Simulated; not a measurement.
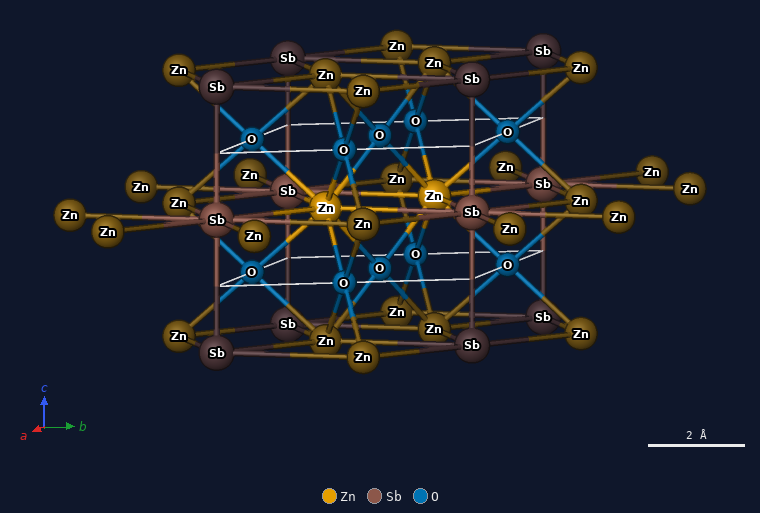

**Figure 1.** The structure as given in the input (ball-and-stick view of the cell of the calculation, seen slightly off an axis; neighbours outside the cell are drawn fainter). An atom can appear more than once, as a periodic image.

# Zn2SbO3: band-structure calculation

The run: band-structure calculation of Zn2SbO3 (P6/mmm, 6 atoms in the cell). Method and program: DFT PBE, scalar-relativistic, plane waves, PAW, no spin polarisation.

The structure was made by a generator, so it may or may not be a known phase. Figures and captions count atoms from 1; the log counts them from 0 in places.

The program's output:
```
scf.n_extra_bands = 15 over 29 filled bands (N_el = 57.0): the run solves 44 bands
Engine: dft, x86_64-unknown-linux-gnu
Pseudopotentials: kind: paw
Pseudopotential: Zn, paw, valence charge 12, recommended cutoff 420 eV (normal), Zn.paw
Pseudopotential: Sb, paw, valence charge 15, recommended cutoff 420 eV (normal), Sb.paw
Pseudopotential: O, paw, valence charge 6, recommended cutoff 420 eV (normal), O.paw
Functional definition: PBE
  parameter kappa = 0.804
  parameter beta = 0.06672455060314922
  exchange = pbe_x(kappa = kappa, mu = beta*pi^2/3)
  correlation = pbe_c(beta = beta)
Crystal: 6 atoms, lattice volume = 74.806 Å³
Basis set: ecut = 420 eV, 1485 PW (Γ), exchange–correlation on 80×80×40 points (8 copies of the dense FFT grid, shifted against one another)
Bands: 44, of which v1, the nominal top of the filled ones, is band 29 counted from 1 (28 counted from 0)
Symmetry: 24 space group operations
Space group: P6/mmm (ITA 191), of the structure as read, at distance tolerance 4.2e-5 Å
k-points: 152 of 2016
Non-local potential: Zn, projectors of the file, l = 0: 2, l = 1: 2, l = 2: 3, l = 3: 1
Non-local potential: Sb, projectors of the file, l = 0: 2, l = 1: 2, l = 2: 2, l = 3: 2
Non-local potential: O, projectors of the file, l = 0: 2, l = 1: 2, l = 2: 1
PAW form: soft (Blöchl's): semilocal exchange-correlation on the pseudo side does not see the compensation charge
PAW one-centre angular grid: Zn, 590 points (default); XC on 64 Gauss nodes
PAW one-centre angular grid: Sb, 590 points (default); XC on 64 Gauss nodes
PAW one-centre angular grid: O, 110 points (default); XC on 64 Gauss nodes
Initial density: superposition of atomic densities (neutral atoms: chi_scale 0, normalization atom), corrected by the library's trained network
Initial wavefunctions: pseudopotential atomic-orbital guess
Functional: x = pbe(κ = 0.804, μ = 0.2195149727645171), c = pbe(β = 0.06672455060314922)
SCF iter   1: F=—  HF=-14820.740541 eV  |F-HF|=—  |Δ(HF+E_count)|=         —  Δρ=4.43e-3  dr2=2.94e-2  ethr=1.77e-3  ⟨swp⟩=6.5  Hψ=32041  notcnv=0  defer=824
preconditioner: auto → Kerker (q_TF=auto, 2.607 Å⁻¹)  [metal: Δε(μ)=0.004 eV  Ē_g=19.898 eV  σ=0.100 eV  W_gap=0.02  n_scr=26 (ndim 8)  ℏωp=32.4 eV  f_vac=0.000  D(μ)=2.31/eV (n_scr^D=14)]
SCF iter   2: F=—  HF=-14820.737676 eV  |F-HF|=—  |Δ(HF+E_count)|=   2.87e-3  Δρ=2.52e-3  dr2=1.16e-2  ethr=5.16e-5  ⟨swp⟩=1.0  Hψ=7904  notcnv=0  defer=924
SCF iter   3: F=—  HF=-14820.736067 eV  |F-HF|=—  |Δ(HF+E_count)|=   1.61e-3  Δρ=6.22e-4  dr2=3.67e-4  ethr=2.03e-5  ⟨swp⟩=1.2  Hψ=5420  notcnv=0  defer=924
SCF iter   4: F=—  HF=-14820.735922 eV  |F-HF|=—  |Δ(HF+E_count)|=   1.45e-4  Δρ=3.15e-4  dr2=5.23e-5  ethr=6.43e-7  ⟨swp⟩=2.0  Hψ=9732  notcnv=0  defer=924
SCF iter   5: F=—  HF=-14820.735855 eV  |F-HF|=—  |Δ(HF+E_count)|=   6.68e-5  Δρ=1.19e-4  dr2=2.43e-5  ethr=9.18e-8  ⟨swp⟩=2.0  Hψ=9713  notcnv=0  defer=924
SCF iter   6: F=—  HF=-14820.735850 eV  |F-HF|=—  |Δ(HF+E_count)|=   5.09e-6  Δρ=5.59e-5  dr2=2.92e-6  ethr=4.26e-8  ⟨swp⟩=2.1  Hψ=8493  notcnv=0  defer=924
SCF iter   7: F=—  HF=-14820.735850 eV  |F-HF|=—  |Δ(HF+E_count)|=   2.72e-7  Δρ=1.47e-5  dr2=2.68e-7  ethr=5.13e-9  ⟨swp⟩=2.0  Hψ=9417  notcnv=0  defer=924
SCF iter   8: F=-14820.735850 eV  HF=-14820.735850 eV  |F-HF|=7.80e-9  |Δ(HF+E_count)|=   6.11e-8  Δρ=3.76e-6  dr2=1.25e-8  ethr=1.75e-10  ⟨swp⟩=15.8  Hψ=50453  notcnv=0
SCF 1 converged in 8 iterations: F = -14820.735850 eV  dr2 = 1.25e-8
  greatest PAW one-centre occupation: 0.996 electrons in one spin orbital (limit 2), on the Sb atom at site 2 (counted from 0), in its partial waves of l = 2
```

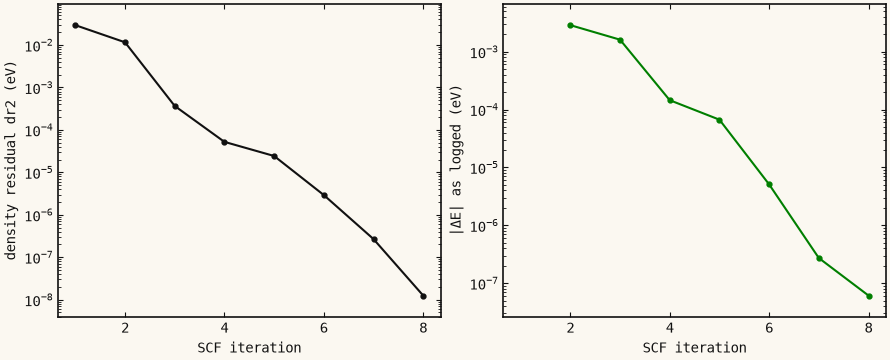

**Figure 2.** Convergence of the self-consistent field: density residual dr2 and size of the energy change against the SCF iteration. The residual falls at every step.

```
NSCF: frozen V_eff on 129 k-points
NSCF: frozen V_eff on 243 k-points
SCF converged after 8 iterations
Free energy (F): -14820.735850 eV
Harris-Foulkes:  -14820.735850 eV  (|F-HF|=7.80e-9)
Internal energy: -14820.720608 eV  (E = F + TS)
E sigma→0 (E₀):  -14820.728229 eV
Entropy (-TS):   -0.015241 eV (-2.540 meV/atom)
Fermi energy:    10.006223 eV
--- Per-component energies (eV) ---
  E_band       = -9.016233
  E_kinetic    = 987.607212
  E_local      = -5354.234892  (includes V_loc(G=0)·N_el)
  E_nonlocal   = 1744.503361
  E_hartree    = 2248.787248
  E_xc         = -630.705077
  E_vxc        = -478.380429  (∫ρ·V_xc dr)
  E_paw        = -8711.361028  (= ΣΔE_a)
  E_vpaw       = -1406.088844  (= ΣTr[D̂ρ^β])
  E_aug_tail   = 0.006025  (compensation charges beyond the density's cutoff)
  E_ewald      = -5105.323458
  E_smearing   = -0.015241  (= −TS)
  E_closure    = -0.000000  (closes the sum)
  Σ components = -14820.735850   (vs F -14820.735850, Δ=0.00e0)
--- Forces (eV/Å), atoms counted from 1 ---
  atom   1  Zn     0.00000000     0.00000000    -0.00000000
  atom   2  Zn     0.00000000    -0.00000000     0.00000000
  atom   3  Sb     0.00000000    -0.00000000     0.00000000
  atom   4  O      0.00000000     0.00000000     0.00000000
  atom   5  O      0.00000000     0.00000000    -0.00000000
  atom   6  O      0.00000000     0.00000000    -0.00000000
  max |Σ_I F_I| component: 2.78e-17 eV/Å
--- Stress (GPa, compression-positive) ---
       -0.007173      -0.000000      -0.000000
       -0.000000      -0.007173      -0.000000
       -0.000000      -0.000000      -0.040514
  P = ⅓ Tr σ = -0.0183 GPa (-0.183 kbar)
--- Band table (eV; the first three rows and the last of 152) ---
  k-point 0: bands = ["-20.2525", "-20.1521", "-20.1521", "-19.9830", "-19.9830", "-8.2600", "-6.9694", "-6.9694", "-0.7810", "2.5377", "3.7418", "3.7418", "4.4868", "4.4868", "4.5166", "4.8897", "4.8897", "5.0381", "5.0381", "5.5103", "5.5103", "5.5742", "8.2157", "8.9025", "8.9294", "8.9294", "9.8236", "9.8236", "11.6175", "11.6175", "12.3683", "15.7798", "15.7798", "17.7798", "18.6446", "21.3544", "23.0786", "23.0786", "24.5644", "24.6715", "24.6715", "25.2602", "26.4135", "27.3832"]
  k-point 1: bands = ["-20.2332", "-20.1515", "-20.1515", "-19.9894", "-19.9894", "-8.2183", "-6.9478", "-6.9478", "-0.6981", "2.6152", "3.7815", "3.7815", "4.4454", "4.4454", "4.5333", "4.8920", "4.8920", "4.9264", "4.9264", "5.5791", "5.6721", "5.6721", "7.8772", "8.9234", "8.9860", "8.9860", "9.6102", "9.6102", "11.6099", "11.6099", "12.7055", "15.9946", "15.9946", "16.6574", "18.3588", "21.9174", "22.7143", "22.7143", "24.7685", "24.7685", "25.0841", "25.1587", "26.1769", "26.2351"]
  k-point 2: bands = ["-20.1789", "-20.1496", "-20.1496", "-20.0072", "-20.0072", "-8.0986", "-6.8862", "-6.8862", "-0.4518", "2.8417", "3.8835", "3.8835", "4.3523", "4.3523", "4.5686", "4.6574", "4.6574", "5.0058", "5.0058", "5.5903", "5.9716", "5.9716", "7.1309", "8.9822", "9.0748", "9.0748", "9.1404", "9.1404", "11.5750", "11.5750", "13.4032", "14.6796", "16.5474", "16.5474", "17.5860", "21.8125", "21.8125", "22.4070", "24.9413", "24.9740", "24.9877", "24.9877", "25.2857", "25.2857"]
  k-point 151: bands = ["-20.1388", "-20.1388", "-20.1107", "-20.1107", "-19.8569", "-6.9021", "-6.9021", "-6.5141", "2.5508", "3.5571", "3.5571", "3.9435", "3.9778", "4.0602", "4.0602", "4.4861", "4.9352", "4.9822", "4.9822", "5.4433", "5.7934", "5.7934", "7.2321", "7.6351", "7.6351", "8.4852", "8.4852", "9.1408", "9.9800", "11.8037", "11.8037", "15.5209", "15.5209", "17.5595", "17.5595", "19.9618", "20.7023", "21.3228", "21.3228", "21.7604", "21.7604", "24.9868", "24.9868", "25.1744"]
--- Löwdin populations: 6 sites ---
  site symbol       q [e]
     0     Zn     10.5402
     1     Zn     10.5402
     2     Sb     14.3189
     3      O      7.0542
     4      O      7.0542
     5      O      7.0542
  spilling = 0.007685 (of n_electrons = 57.000000)
--- Bader charges: 6 sites ---
  site symbol  charge [e]  shift [e]
     0     Zn      1.2512     0.0058
     1     Zn      1.2512     0.0058
     2     Sb      0.8918     0.0000
     3      O     -1.1314     0.0039
     4      O     -1.1314     0.0039
     5      O     -1.1314     0.0039
  estimated error of the sums over rays = 4.0e-4 e
```

File bader_charges.tsv:
```
# site	symbol	x_ang	y_ang	z_ang	partial_charge_e	electrons	volume_ang3	relative_density_drop	shared_charge_e	partial_wave_shift_e
# quadrature_error_electrons = 4.0e-4
0	Zn	2.7708	1.5997	1.4064	1.25124	28.74876	9.01	-	1.25124	0.00579
1	Zn	0.0000	3.1995	1.4064	1.25124	28.74876	9.01	-	1.25124	0.00579
2	Sb	0.0000	0.0000	1.4064	0.89182	50.10818	21.92	-	0.89182	0.00000
3	O	-1.3854	2.3996	0.0000	-1.13143	9.13143	11.62	-	-1.13143	0.00386
4	O	1.3854	2.3996	0.0000	-1.13144	9.13144	11.62	-	-1.13144	0.00386
5	O	2.7708	0.0000	0.0000	-1.13143	9.13143	11.62	-	-1.13143	0.00386
```

File populations.tsv:
```
# site	symbol	l	j	q
# orbitals = lowdin
# n_electrons = 57.000000
# spilling = 0.007685
0	Zn	0_4S	-	0.589948
0	Zn	2_3D	-	9.950239
1	Zn	0_4S	-	0.589948
1	Zn	2_3D	-	9.950239
2	Sb	0_5S	-	1.843267
2	Sb	1_5P	-	2.477951
2	Sb	2_4D	-	9.997639
3	O	0_2S	-	1.923280
3	O	1_2P	-	5.130955
4	O	0_2S	-	1.923280
4	O	1_2P	-	5.130955
5	O	0_2S	-	1.923280
5	O	1_2P	-	5.130955
```

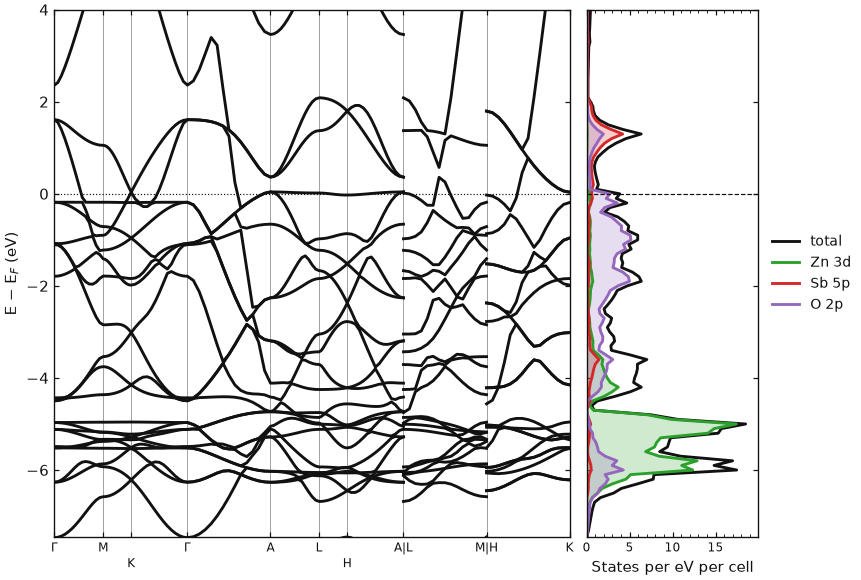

**Figure 3.** Band structure along Γ–M–K–Γ–A–L–H–A|L–M|H–K and density of states (projected on Löwdin-orthogonalised atomic shells), with energies from the Fermi level. Bands cross the Fermi level: a metal at this level of theory.

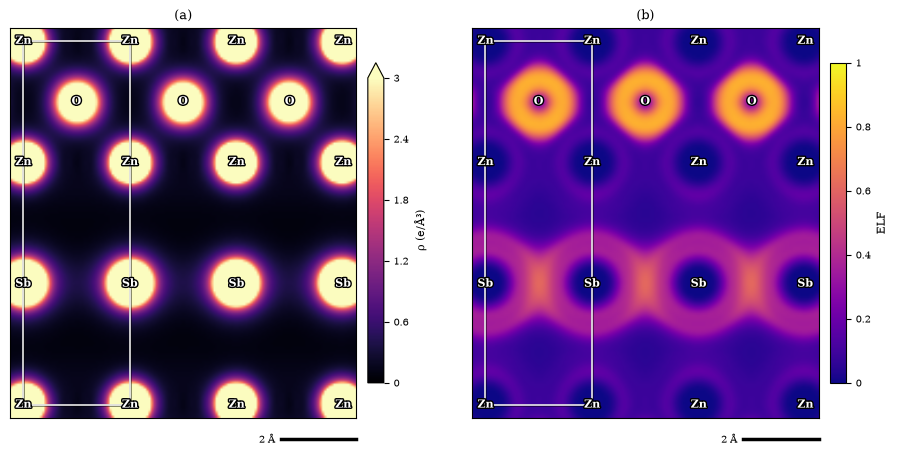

**Figure 4.** (a) valence charge density (pseudo); (b) electron localisation function on the (110) plane of the conventional cell. Zn–O (2.13 Å): ρ is about 0.41 e/Å³ halfway; the ELF is about 0.20 at the midpoint (no shared pair; the contact is polar). Sb–Sb (2.81 Å): the density is about 0.39 e/Å³ at the midpoint; the ELF peaks at about 0.60 between the atoms. Zn–Sb (3.20 Å): the density is about 0.11 e/Å³ at the midpoint; the ELF is about 0.15 at the midpoint; no shared electron pair. Away from the nuclei the density in this plane falls to 0.08 e/Å³ at its lowest. In a PAW calculation such maps are meaningful between the atoms, not at the nuclei.

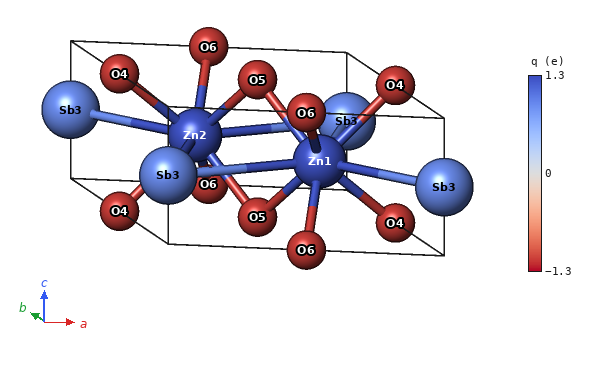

**Figure 5.** Bader charges, as the colour of each atom (ball-and-stick view of the cell of the calculation, seen slightly off an axis; atoms are numbered from 1 in the order of the input). By element: Zn +1.25, Sb +0.89 and O −1.13 e.

The run was set up as follows.

Input:
```yaml
crystal:
  lattice:
    - [5.5416178136, 0.0, 0.0]
    - [-2.7708089068, 4.7991818046, 0.0]
    - [0.0, 0.0, 2.8127683411]
  atoms:
    - { symbol: Zn, position: [0.6666666667, 0.3333333333, 0.5] }
    - { symbol: Zn, position: [0.3333333333, 0.6666666667, 0.5] }
    - { symbol: Sb, position: [0.0, 0.0, 0.5] }
    - { symbol: O, position: [0.0, 0.5, 0.0] }
    - { symbol: O, position: [0.5, 0.5, 0.0] }
    - { symbol: O, position: [0.5, 0.0, 0.0] }
basis:
  ecutwfc: 420
kpoints:
  mp_grid: { grid: [12, 12, 14] }
  band_path:
    path:
      - [[0.0, 0.0, 0.0], [0.5, 0.0, 0.0], [0.33333333, 0.33333333, 0.0], [0.0, 0.0, 0.0], [0.0, 0.0, 0.5], [0.5, 0.0, 0.5], [0.33333333, 0.33333333, 0.5], [0.0, 0.0, 0.5]]
      - [[0.5, 0.0, 0.5], [0.5, 0.0, 0.0]]
      - [[0.33333333, 0.33333333, 0.5], [0.33333333, 0.33333333, 0.0]]
    npoints: 14
hamiltonian:
  xc: pbe
scf:
  occupations: { method: gaussian, width: 0.1 }
  n_extra_bands: 15
output:
  forces: true
  stress: true
  eigenvalues: true
  populations: true
  dos: { projected: true, de: 0.02, nscf_kmesh: { grid: [15, 15, 17] } }
  bader: true
  write_density: true
  write_potential: true
  elf: true
  volumetric_format: npy
```

Run as:
```bash
dft run input.yaml --threads 1 --pin off --max-ram 2560MiB --backend cpu --events-out ev --progress --plain --runs-dir out
```

Results in brief:

```csv
quantity,value
outcome,converged
space group (tolerance 0.01 Å),P6/mmm (191)
electrons treated,57
free energy,−14820.7358 eV
Fermi energy,10.006 eV
gap on the k-point mesh,none (metallic)
pressure,−0.02 GPa
largest force (length of the vector),under 0.001 eV/Å
hardware,"1 thread of Intel Xeon @ 2.50GHz (Skylake/Cascade Lake), 189 GiB of memory available, shared host"
wall time,3.9 min
peak memory,0.78 GiB
```

Notes:

The cell holds an odd number of electrons but the run has no spin polarisation, so a band is left half filled.
